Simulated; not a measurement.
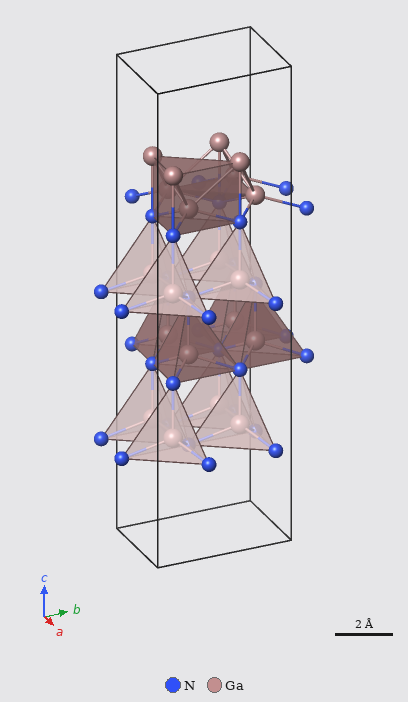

The input geometry (polyhedral view of the 2 × 2 repeat of the cell, with the vacuum cut short, seen slightly off an axis; polyhedra are completed across the faces of the cell). An atom can appear more than once, as a periodic image.

Run report: Ga5N4, geometry relaxation (part 1 of 3)

The run: geometry relaxation of Ga5N4 (slab, 9 atoms in the cell). Method and program: DFT PBE, scalar-relativistic, plane waves, PAW, spin-polarised.

The structure derives from an entry of the Crystallography Open Database. The input holds or restrains some coordinates. Forces given for the steps count only the free coordinates. Figures and captions count atoms from 1; the log counts them from 0 in places.

## Log
```
Engine: dft, x86_64-unknown-linux-gnu
Pseudopotentials: kind: paw
Pseudopotential: N, paw, valence charge 5, recommended cutoff 420 eV (normal), N.paw
Pseudopotential: Ga, paw, valence charge 13, recommended cutoff 420 eV (normal), Ga.paw
Functional definition: PBE
  parameter kappa = 0.804
  parameter beta = 0.06672455060314922
  exchange = pbe_x(kappa = kappa, mu = beta*pi^2/3)
  correlation = pbe_c(beta = beta)
Crystal: 9 atoms, lattice volume = 246.787 Å³
Basis set: ecut = 420 eV, 4915 PW (Γ), exchange–correlation on 48×48×384 points (8 copies of the dense FFT grid, shifted against one another)
Bands: 52, of which v1, the nominal top of the filled ones, is band 43 counted from 1 (42 counted from 0)
Symmetry: 6 space group operations
k-points: 12 of 81 (time reversal used)
Non-local potential: N, projectors of the file, l = 0: 2, l = 1: 2, l = 2: 1
Non-local potential: Ga, projectors of the file, l = 0: 2, l = 1: 2, l = 2: 3, l = 3: 1
PAW form: soft (Blöchl's): semilocal exchange-correlation on the pseudo side does not see the compensation charge
PAW one-centre angular grid: N, 110 points (default); XC on 64 Gauss nodes
PAW one-centre angular grid: Ga, 590 points (default); XC on 64 Gauss nodes
Initial density: superposition of atomic densities (neutral atoms: chi_scale 0, normalization atom)
Starting moments: Σ|m| = 1 μB on 1 of 9 sites
Initial wavefunctions: pseudopotential atomic-orbital guess
Functional: x = pbe(κ = 0.804, μ = 0.2195149727645171), c = pbe(β = 0.06672455060314922)
SCF iter   1: F=—  HF=-20459.676097 eV  |F-HF|=—  |Δ(HF+E_count)|=         —  Δρ=5.93e-2 (↑5.93e-2 ↓5.80e-2)  dr2=5.54e1  dr2_m=2.00e0  M=0.036 μB ∫|m|=0.056 μB  β_m=0.30  ethr=3.10e-3  p=-0.000 e·Å  D=-8.81e-7 V/Å  ΔV_dip=0.00 eV  dr2_dipole=1.88e1  V_vac-E_F(+/−)=7.04/7.04 eV  ⟨swp⟩=7.4  Hψ=5309  notcnv=0  defer=1
efield: sawtooth ramp at fractional position 0.9430 (placed from the atoms, in the widest stretch of the axis that holds none; the zero of the levels goes with the place), width 0.1000; the density the first Hamiltonian is built on has a dipole p = -0.000 e·Å; the dipole correction subtracts the counter field D = -8.81e-7 V/Å, which shifts the + side's vacuum level by +0.00 eV against the − side's; the planar-averaged density in the ramp window peaks in size at 4.8e-6 e/Å³
preconditioner: auto → Resta (q_TF=auto, 2.284 Å⁻¹)  ε∞=3.0  [insulator: Δε(μ)=0.279 eV  Ē_g=15.498 eV  σ=0.050 eV  W_gap=0.51  n_scr=38 (ndim 8)  ℏωp=21.8 eV  f_vac=0.516  D(μ)=0.91/eV (n_scr^D=6)  ε∞_Penn≈3.0  vacuum switching on, ρ_ref=1.7e-2 e/Å³]
spin=Collinear: Resta preconditioning applied to the charge; magnetization (m = ρ↑ − ρ↓) channel mixes plain (no charge-response kernel on spin).
SCF iter   2: F=—  HF=-20482.968534 eV  |F-HF|=—  |Δ(HF+E_count)|=    2.33e1  Δρ=7.52e-2 (↑7.35e-2 ↓7.52e-2)  dr2=1.79e3  dr2_m=9.82e-1  M=0.222 μB ∫|m|=0.223 μB  β_m=0.30  ethr=3.10e-3  p=0.758 e·Å  D=5.56e-1 V/Å  ΔV_dip=-15.29 eV  dr2_dipole=1.32e3  V_vac-E_F(+/−)=-1.38/13.91 eV  ⟨swp⟩=10.4  Hψ=5016  notcnv=0  defer=80  κ⁻¹=1.0e0(r=1)
preconditioner: auto → LDOS  [metal: Δε(μ)=0.048 eV  Ē_g=14.984 eV  σ=0.050 eV  W_gap=0.47  n_scr=38 (ndim 8)  ℏωp=21.8 eV  f_vac=0.518  D(μ)=5.01/eV (n_scr^D=16)]
spin=Collinear: LDOS preconditioning applied to the charge; magnetization (m = ρ↑ − ρ↓) channel mixes plain (no charge-response kernel on spin).
SCF iter   3: F=—  HF=-20452.910394 eV  |F-HF|=—  |Δ(HF+E_count)|=    3.01e1  Δρ=3.01e-2 (↑3.01e-2 ↓2.97e-2)  dr2=2.76e1  dr2_m=4.96e-1  M=0.018 μB ∫|m|=0.032 μB  β_m=0.30  ethr=3.10e-3  p=0.069 e·Å  D=5.05e-2 V/Å  ΔV_dip=-1.39 eV  dr2_dipole=1.36e1  V_vac-E_F(+/−)=6.48/7.87 eV  ⟨swp⟩=6.0  Hψ=3806  notcnv=0  defer=79  κ⁻¹=6.2e-4(r=2)
SCF iter   4: F=—  HF=-20450.839070 eV  |F-HF|=—  |Δ(HF+E_count)|=    2.07e0  Δρ=2.28e-2 (↑2.24e-2 ↓2.28e-2)  dr2=3.45e1  dr2_m=2.48e-1  M=0.004 μB ∫|m|=0.024 μB  β_m=0.30  ethr=3.10e-3  p=0.123 e·Å  D=9.00e-2 V/Å  ΔV_dip=-2.48 eV  dr2_dipole=1.94e1  V_vac-E_F(+/−)=5.58/8.06 eV  ⟨swp⟩=4.0  Hψ=2751  notcnv=0  defer=84  κ⁻¹=2.4e-4(r=3)
SCF iter   5: F=—  HF=-20450.577188 eV  |F-HF|=—  |Δ(HF+E_count)|=   2.62e-1  Δρ=1.12e-2 (↑1.12e-2 ↓1.09e-2)  dr2=1.30e0  dr2_m=1.23e-1  M=0.003 μB ∫|m|=0.018 μB  β_m=0.30  ethr=3.10e-3  p=0.162 e·Å  D=1.19e-1 V/Å  ΔV_dip=-3.28 eV  dr2_dipole=3.03e-1  V_vac-E_F(+/−)=4.54/7.82 eV  ⟨swp⟩=3.4  Hψ=1635  notcnv=0  defer=82  κ⁻¹=9.8e-5(r=4)
SCF iter   6: F=—  HF=-20450.497608 eV  |F-HF|=—  |Δ(HF+E_count)|=   7.96e-2  Δρ=7.62e-3 (↑7.62e-3 ↓7.29e-3)  dr2=2.49e0  dr2_m=6.13e-2  M=0.006 μB ∫|m|=0.016 μB  β_m=0.30  ethr=1.53e-3  p=0.175 e·Å  D=1.28e-1 V/Å  ΔV_dip=-3.52 eV  dr2_dipole=1.49e0  V_vac-E_F(+/−)=4.33/7.86 eV  ⟨swp⟩=3.0  Hψ=1670  notcnv=0  defer=71  κ⁻¹=2.5e-5(r=5)
SCF iter   7: F=—  HF=-20450.464995 eV  |F-HF|=—  |Δ(HF+E_count)|=   3.26e-2  Δρ=4.66e-3 (↑4.66e-3 ↓4.45e-3)  dr2=4.73e-1  dr2_m=3.06e-2  M=0.015 μB ∫|m|=0.022 μB  β_m=0.34  ethr=1.53e-3  p=0.176 e·Å  D=1.29e-1 V/Å  ΔV_dip=-3.56 eV  dr2_dipole=2.84e-1  V_vac-E_F(+/−)=4.27/7.83 eV  ⟨swp⟩=2.1  Hψ=1355  notcnv=0  defer=71
Mixer restart at iter 7: flushing history
spin-set hold released at iteration 7 (site moments contracting): the magnetisation degrees of freedom join the quasi-Newton model from the next iteration; the mixer history was flushed
SCF iter   8: F=—  HF=-20450.451056 eV  |F-HF|=—  |Δ(HF+E_count)|=   1.39e-2  Δρ=3.14e-3 (↑3.14e-3 ↓3.12e-3)  dr2=1.31e-1  dr2_m=1.41e-2  M=0.039 μB ∫|m|=0.041 μB  β_m=0.54  ethr=5.57e-4  p=0.187 e·Å  D=1.37e-1 V/Å  ΔV_dip=-3.78 eV  dr2_dipole=6.62e-2  V_vac-E_F(+/−)=4.02/7.80 eV  ⟨swp⟩=2.6  Hψ=1759  notcnv=0  defer=76
density mixer auto → msr1: a metal under ldos (density of states about μ 0.75 of a free-electron gas's, 38 screened modes)
SCF iter   9: F=—  HF=-20450.499676 eV  |F-HF|=—  |Δ(HF+E_count)|=   4.86e-2  Δρ=1.31e-2 (↑5.42e-3 ↓1.31e-2)  dr2=1.31e1  dr2_m=4.07e-2  M=0.329 μB ∫|m|=0.330 μB  β_m=0.77  ethr=1.55e-4  p=0.200 e·Å  D=1.46e-1 V/Å  ΔV_dip=-4.02 eV  dr2_dipole=8.53e0  V_vac-E_F(+/−)=3.76/7.79 eV  ⟨swp⟩=3.2  Hψ=1911  notcnv=0  defer=76  recentre
SCF iter  10: F=—  HF=-20450.546688 eV  |F-HF|=—  |Δ(HF+E_count)|=   4.70e-2  Δρ=1.68e-2 (↑7.51e-3 ↓1.68e-2)  dr2=2.45e1  dr2_m=5.78e-2  M=0.392 μB ∫|m|=0.393 μB  β_m=0.89  ethr=1.55e-4  p=0.203 e·Å  D=1.49e-1 V/Å  ΔV_dip=-4.10 eV  dr2_dipole=1.59e1  V_vac-E_F(+/−)=3.69/7.79 eV  ⟨swp⟩=2.4  Hψ=1385  notcnv=0  defer=79
SCF iter  11: F=—  HF=-20450.542386 eV  |F-HF|=—  |Δ(HF+E_count)|=   4.30e-3  Δρ=1.82e-2 (↑4.20e-3 ↓1.82e-2)  dr2=1.92e1  dr2_m=1.50e-1  M=0.663 μB ∫|m|=0.664 μB  β_m=0.03  ethr=1.55e-4  p=0.198 e·Å  D=1.45e-1 V/Å  ΔV_dip=-4.00 eV  dr2_dipole=1.22e1  V_vac-E_F(+/−)=3.78/7.77 eV  ⟨swp⟩=2.8  Hψ=1406  notcnv=0  defer=84
SCF iter  12: F=—  HF=-20450.616410 eV  |F-HF|=—  |Δ(HF+E_count)|=   7.40e-2  Δρ=2.07e-2 (↑4.33e-3 ↓2.07e-2)  dr2=2.20e1  dr2_m=2.53e-1  M=0.930 μB ∫|m|=0.930 μB  β_m=0.47  ethr=1.55e-4  p=0.200 e·Å  D=1.47e-1 V/Å  ΔV_dip=-4.04 eV  dr2_dipole=1.40e1  V_vac-E_F(+/−)=3.79/7.83 eV  ⟨swp⟩=2.0  Hψ=1354  notcnv=0  defer=89
SCF iter  13: F=—  HF=-20450.464171 eV  |F-HF|=—  |Δ(HF+E_count)|=   1.52e-1  Δρ=5.85e-3 (↑4.16e-3 ↓5.85e-3)  dr2=8.97e-2  dr2_m=5.47e-2  M=0.366 μB ∫|m|=0.367 μB  β_m=0.73  ethr=1.55e-4  p=0.187 e·Å  D=1.37e-1 V/Å  ΔV_dip=-3.76 eV  dr2_dipole=3.84e-2  V_vac-E_F(+/−)=3.96/7.72 eV  ⟨swp⟩=2.7  Hψ=1366  notcnv=0  defer=89
SCF iter  14: F=—  HF=-20450.547874 eV  |F-HF|=—  |Δ(HF+E_count)|=   8.37e-2  Δρ=1.74e-2 (↑4.24e-3 ↓1.74e-2)  dr2=1.04e1  dr2_m=2.30e-1  M=0.827 μB ∫|m|=0.828 μB  β_m=0.55  ethr=1.06e-4  p=0.196 e·Å  D=1.43e-1 V/Å  ΔV_dip=-3.94 eV  dr2_dipole=6.77e0  V_vac-E_F(+/−)=3.78/7.72 eV  ⟨swp⟩=2.3  Hψ=1512  notcnv=0  defer=82  recentre
SCF iter  15: F=—  HF=-20450.531289 eV  |F-HF|=—  |Δ(HF+E_count)|=   1.66e-2  Δρ=1.72e-2 (↑4.31e-3 ↓1.72e-2)  dr2=9.97e0  dr2_m=2.29e-1  M=0.792 μB ∫|m|=0.793 μB  β_m=0.03  ethr=1.06e-4  p=0.195 e·Å  D=1.43e-1 V/Å  ΔV_dip=-3.94 eV  dr2_dipole=6.47e0  V_vac-E_F(+/−)=3.79/7.73 eV  ⟨swp⟩=1.3  Hψ=1225  notcnv=0  defer=81
SCF iter  16: F=—  HF=-20450.493978 eV  |F-HF|=—  |Δ(HF+E_count)|=   3.73e-2  Δρ=7.20e-3 (↑2.94e-3 ↓7.20e-3)  dr2=6.94e-1  dr2_m=5.41e-2  M=0.486 μB ∫|m|=0.489 μB  β_m=0.71  ethr=1.06e-4  p=0.185 e·Å  D=1.36e-1 V/Å  ΔV_dip=-3.74 eV  dr2_dipole=4.42e-1  V_vac-E_F(+/−)=3.86/7.60 eV  ⟨swp⟩=2.8  Hψ=1350  notcnv=0  defer=81
SCF iter  17: F=—  HF=-20450.517439 eV  |F-HF|=—  |Δ(HF+E_count)|=   2.35e-2  Δρ=7.07e-3 (↑2.50e-3 ↓7.07e-3)  dr2=5.57e-1  dr2_m=4.25e-2  M=0.619 μB ∫|m|=0.625 μB  β_m=0.36  ethr=1.06e-4  p=0.178 e·Å  D=1.31e-1 V/Å  ΔV_dip=-3.60 eV  dr2_dipole=3.54e-1  V_vac-E_F(+/−)=3.86/7.45 eV  ⟨swp⟩=2.4  Hψ=1836  notcnv=0  defer=75
SCF iter  18: F=—  HF=-20450.526287 eV  |F-HF|=—  |Δ(HF+E_count)|=   8.85e-3  Δρ=2.81e-3 (↑1.35e-3 ↓2.81e-3)  dr2=3.33e-2  dr2_m=6.80e-3  M=0.544 μB ∫|m|=0.564 μB  β_m=0.78  ethr=1.06e-4  p=0.169 e·Å  D=1.24e-1 V/Å  ΔV_dip=-3.40 eV  dr2_dipole=4.09e-4  V_vac-E_F(+/−)=3.86/7.26 eV  ⟨swp⟩=2.7  Hψ=1593  notcnv=0  defer=74
SCF iter  19: F=—  HF=-20450.532810 eV  |F-HF|=—  |Δ(HF+E_count)|=   6.52e-3  Δρ=2.13e-3 (↑1.65e-3 ↓2.13e-3)  dr2=1.92e-1  dr2_m=2.36e-4  M=0.650 μB ∫|m|=0.690 μB  β_m=0.79  ethr=3.92e-5  p=0.160 e·Å  D=1.17e-1 V/Å  ΔV_dip=-3.23 eV  dr2_dipole=1.27e-1  V_vac-E_F(+/−)=3.80/7.03 eV  ⟨swp⟩=2.5  Hψ=1943  notcnv=0  defer=72  recentre
SCF iter  20: F=—  HF=-20450.531009 eV  |F-HF|=—  |Δ(HF+E_count)|=   1.80e-3  Δρ=1.96e-3 (↑6.67e-4 ↓1.96e-3)  dr2=4.12e-2  dr2_m=2.29e-3  M=0.613 μB ∫|m|=0.645 μB  β_m=0.75  ethr=3.92e-5  p=0.160 e·Å  D=1.17e-1 V/Å  ΔV_dip=-3.23 eV  dr2_dipole=2.12e-2  V_vac-E_F(+/−)=3.85/7.08 eV  ⟨swp⟩=2.2  Hψ=1542  notcnv=0  defer=69
SCF iter  21: F=—  HF=-20450.530515 eV  |F-HF|=—  |Δ(HF+E_count)|=   4.94e-4  Δρ=5.30e-4 (↑3.39e-4 ↓5.30e-4)  dr2=2.53e-3  dr2_m=1.53e-4  M=0.597 μB ∫|m|=0.638 μB  β_m=0.76  ethr=3.92e-5  p=0.156 e·Å  D=1.14e-1 V/Å  ΔV_dip=-3.14 eV  dr2_dipole=4.74e-5  V_vac-E_F(+/−)=3.88/7.02 eV  ⟨swp⟩=1.8  Hψ=1392  notcnv=0  defer=69
SCF iter  22: F=—  HF=-20450.530733 eV  |F-HF|=—  |Δ(HF+E_count)|=   2.17e-4  Δρ=1.65e-4 (↑1.65e-4 ↓1.45e-4)  dr2=4.10e-4  dr2_m=1.27e-5  M=0.602 μB ∫|m|=0.646 μB  β_m=0.73  ethr=2.98e-6  p=0.154 e·Å  D=1.13e-1 V/Å  ΔV_dip=-3.10 eV  dr2_dipole=8.93e-6  V_vac-E_F(+/−)=3.89/6.99 eV  ⟨swp⟩=2.3  Hψ=1986  notcnv=0  defer=69
SCF iter  23: F=—  HF=-20450.530718 eV  |F-HF|=—  |Δ(HF+E_count)|=   1.50e-5  Δρ=7.96e-5 (↑7.96e-5 ↓5.77e-5)  dr2=4.31e-4  dr2_m=2.99e-6  M=0.602 μB ∫|m|=0.645 μB  β_m=0.73  ethr=4.83e-7  p=0.154 e·Å  D=1.13e-1 V/Å  ΔV_dip=-3.11 eV  dr2_dipole=2.36e-4  V_vac-E_F(+/−)=3.89/7.00 eV  ⟨swp⟩=2.2  Hψ=2058  notcnv=0  defer=69
SCF iter  24: F=—  HF=-20450.530725 eV  |F-HF|=—  |Δ(HF+E_count)|=   7.87e-6  Δρ=5.42e-5 (↑4.14e-5 ↓5.42e-5)  dr2=1.50e-4  dr2_m=1.65e-6  M=0.609 μB ∫|m|=0.653 μB  β_m=0.71  ethr=4.83e-7  p=0.154 e·Å  D=1.13e-1 V/Å  ΔV_dip=-3.11 eV  dr2_dipole=8.94e-5  V_vac-E_F(+/−)=3.89/7.00 eV  ⟨swp⟩=1.8  Hψ=1340  notcnv=0  defer=69
SCF iter  25: F=—  HF=-20450.530728 eV  |F-HF|=—  |Δ(HF+E_count)|=   2.62e-6  Δρ=3.70e-5 (↑3.10e-5 ↓3.70e-5)  dr2=9.33e-5  dr2_m=1.14e-6  M=0.611 μB ∫|m|=0.655 μB  β_m=0.76  ethr=1.77e-7  p=0.154 e·Å  D=1.13e-1 V/Å  ΔV_dip=-3.11 eV  dr2_dipole=5.88e-5  V_vac-E_F(+/−)=3.89/7.00 eV  ⟨swp⟩=1.5  Hψ=1215  notcnv=0  defer=69
SCF iter  26: F=—  HF=-20450.530730 eV  |F-HF|=—  |Δ(HF+E_count)|=   1.47e-6  Δρ=3.65e-5 (↑2.19e-5 ↓3.65e-5)  dr2=4.18e-5  dr2_m=1.20e-6  M=0.613 μB ∫|m|=0.656 μB  β_m=0.69  ethr=1.10e-7  p=0.154 e·Å  D=1.13e-1 V/Å  ΔV_dip=-3.11 eV  dr2_dipole=2.57e-5  V_vac-E_F(+/−)=3.89/7.00 eV  ⟨swp⟩=1.7  Hψ=1445  notcnv=0  defer=69
SCF iter  27: F=—  HF=-20450.530731 eV  |F-HF|=—  |Δ(HF+E_count)|=   1.32e-6  Δρ=1.34e-5 (↑9.89e-6 ↓1.34e-5)  dr2=4.43e-6  dr2_m=1.94e-7  M=0.615 μB ∫|m|=0.659 μB  β_m=0.71  ethr=2.65e-8  p=0.154 e·Å  D=1.13e-1 V/Å  ΔV_dip=-3.11 eV  dr2_dipole=2.60e-6  V_vac-E_F(+/−)=3.89/7.00 eV  ⟨swp⟩=25.1  Hψ=14224  notcnv=0
SCF iter  28: F=-20450.530730 eV  HF=-20450.530731 eV  |F-HF|=1.07e-6  |Δ(HF+E_count)|=   5.64e-7  Δρ=6.76e-6 (↑6.69e-6 ↓6.76e-6)  dr2=9.17e-7  dr2_m=5.74e-8  M=0.616 μB ∫|m|=0.660 μB  ethr=5.21e-9  p=0.154 e·Å  D=1.13e-1 V/Å  ΔV_dip=-3.11 eV  dr2_dipole=4.55e-7  V_vac-E_F(+/−)=3.89/7.00 eV  ⟨swp⟩=12.7  Hψ=10956  notcnv=0
SCF 1 converged in 28 iterations: F = -20450.530730 eV  dr2 = 9.17e-7
  greatest PAW one-centre occupation: 0.996 electrons in one spin orbital (limit 2), on the Ga atom at site 1 (counted from 0), in its partial waves of l = 2
relax step   1: F+E_penalty+E_count = -20450.53073038 eV  Δ(F+E_penalty+E_count) = +0.000e0 eV  max|allowed force component| = 3.754e0 eV/Å  Δτ_max = 0.0000 Å  (28 SCF iters, dr2 threshold 2.25e-5 eV, accepted)
Initial density: handed on by an earlier stage of this run
Starting moments: Σ|m| = 1 μB on 1 of 9 sites; this step starts from the density that it was given
Initial wavefunctions: those handed on with the density
iter 1 solved again at ethr=2.47e-3 eV; its pass at ethr=3.10e-3 eV (dr2=2.10e0 eV) is discarded
```

Cost: a run of the PBE relaxation behind this (9 atoms in its input) took 94 s of wall time on 2 threads of Intel Xeon 6975P-C (Granite Rapids), with a peak memory of 0.73 GiB. The command was `dft run input.yaml --threads 2 --pin off --max-ram 5120MiB --backend cpu --events-out ev --progress --plain --runs-dir out`. The host was shared, so the time is rough. The program was a development build.
